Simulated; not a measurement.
## GaP (F-43m): largest Born charge in size, a third of the trace against strain, fitted and tested on a withheld row

System: GaP (F-43m), 1 P and 1 Ga in the cell. From the study “GaP (F-43m) under biaxial strain in the (111) plane”.

Method: DFT PBE, scalar-relativistic, plane waves, PAW; PAW set soft_1. Settings shared by all rows: cutoff 420 eV. Only the zone centre was solved, so an instability at another wavevector cannot show here.

Stress is positive in compression; energies are extrapolated to zero smearing, and E0 is that at rest; the axis is the normal of the plane; the edges not held and the atoms are relaxed in each cell.

Results; the value marked ? is withheld:

```tsv
strain (%)	largest Born charge in size, a third of the trace (e)
-4	2.1073
-3	2.1269
-2	2.1483
-1	2.1705
0	2.1962
1	?
2	2.2513
3	2.2814
4	2.3130
```

What largest Born charge in size, a third of the trace should the row at strain = 1 % hold? Fit a suitable law to the other rows.

**Law.** No simple law fixes how Z* follows the strain; it is smooth while the state stays the same, so a cubic is fitted. In symbols, Z* = c0 + c1 x + c2 x² + c3 x³, x in %, with largest Born charge in size, a third of the trace in e.

**Fit.** Least squares on 8 rows gives c0 = 2.19605, c1 = 0.025855, c2 = 8.8736e-4 and c3 = -9.4550e-6.

```tsv
strain (%)	computed	fit	computed − fit
-4	2.1073	2.10743	-0.00013
-3	2.1269	2.12673	0.00017
-2	2.1483	2.14797	0.00033
-1	2.1705	2.17109	-0.00059
0	2.1962	2.19605	0.00015
2	2.2513	2.25123	0.00007
3	2.2814	2.28135	0.00005
4	2.3130	2.31306	-0.00006
```

At zero strain Z* changes by 1.18 % for each percent of strain.

**Prediction.** At strain = 1 % the law predicts 2.22278 e. The computed value is 2.2219 e, 0.00088 below the prediction (under 0.1 % of it). The row lies between fitted rows, so this is an interpolation. The miss is 3.4 times the rms residual of the fit, 0.00026.

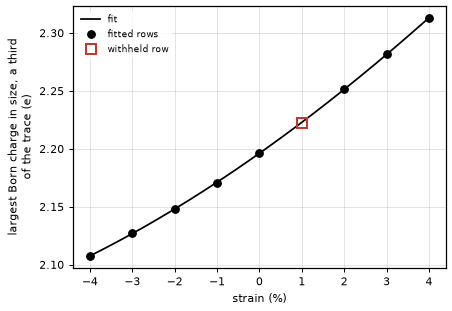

The rows, the fitted law and the withheld row.

Measured cost of this study's runs, whether or not they are used above (PBE, GaP, 2 atoms, cutoff 420 eV), all on 4 threads of Arm Neoverse V1, shared host:

| run | k-mesh | runs | wall time |
| --- | --- | --- | --- |
| cell relaxation | 8×8×8 | 1 | 2.6 s |
| cell relaxation | 12×12×12 | 9 | 2.9 to 17 s each |
| DFPT phonons | 12×12×12 | 9 | 34 to 54 s each |

[Logs are printed without paths, hosts, clocks, repeated set-up lines and the standing remarks that a program may print on its own settings, such as how far it seeks lower states.]

[Hosts, paths, dates, database ids (printed as entryN), source tags and the programs' standing remarks are cut or masked in the printed files.]
